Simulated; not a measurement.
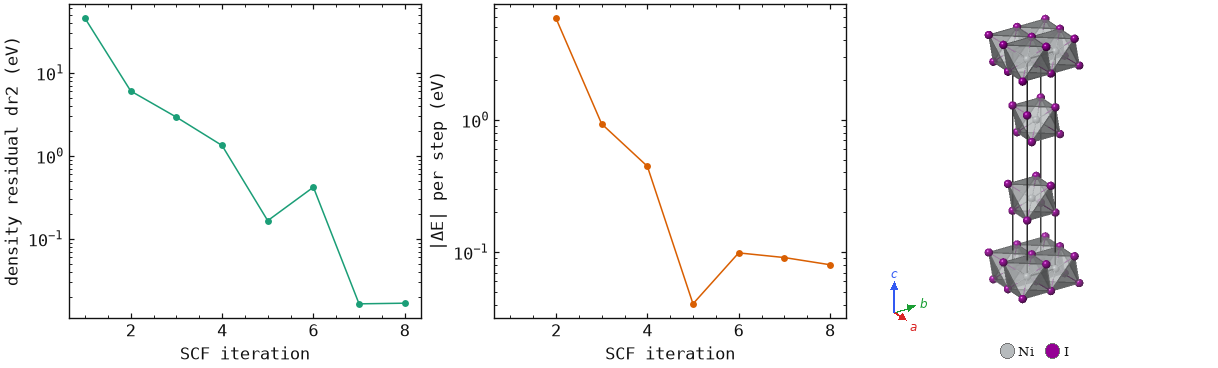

Beside the plot: the structure in its conventional cell.

The plot shows the SCF iterations of a calculation: density residual dr2, step-to-step change of the Harris–Foulkes energy.

Program: an electronic-structure code.

```
crystal:
  lattice:
    - [1.9348176143, 1.1170674704, 6.6293921987]
    - [-1.9348176143, 1.1170674704, 6.6293921987]
    - [0.0, -2.2341349408, 6.6293921987]
  atoms:
    - { symbol: Ni, position: [0.0, 0.0, 0.0], spin: 1.43, spin_axis: [1.0, 0.0, 0.0] }
    - { symbol: I, position: [0.2582211147, 0.2582211147, 0.2582211147] }
    - { symbol: I, position: [0.7417788853, 0.7417788853, 0.7417788853] }
basis:
  ecutwfc: 420
  ecutrho_ratio: 4
kpoints:
  mp_grid: { grid: [8, 8, 8] }
hamiltonian:
  xc: lda
  hubbard: { sites: [{ species: Ni, l: d, u_eff: 4.2 }] }
scf:
  occupations: { method: gaussian, width: 0.05 }
  lower_state_search: "off"
output:
  forces: true
  stress: false
  eigenvalues: true
  populations: true
  hubbard: { sites: [{ species: Ni, l: d }] }
magnetization:
  noncollinear: true
  spin_orbit: false
  spin_spiral: { q: [0.25, 0.25, 0.25] }
```

Launched with:
```bash
dft run input.yaml --threads 4 --pin off --max-ram 9216MiB --backend cpu --events-out ev --progress --plain --runs-dir out
```

> How did this run end?

It did not finish: the time limit cut it off after 8 iterations. The residual goes from 50 at the first step to 0.017 at the last. The program keeps the magnetisation out of the quasi-Newton mixer until iteration 6 and then restarts the mixer with it. From the first spectrum the program read the system as a metal and chose the Kerker preconditioner.

Time and hardware: the LDA+U single point behind this (3 atoms in its input) was stopped at its time limit after 3.2 min of wall time on 4 threads of Arm Neoverse V1, with a peak memory of 5.4 GiB. The host was shared with other jobs. The program was a development build.
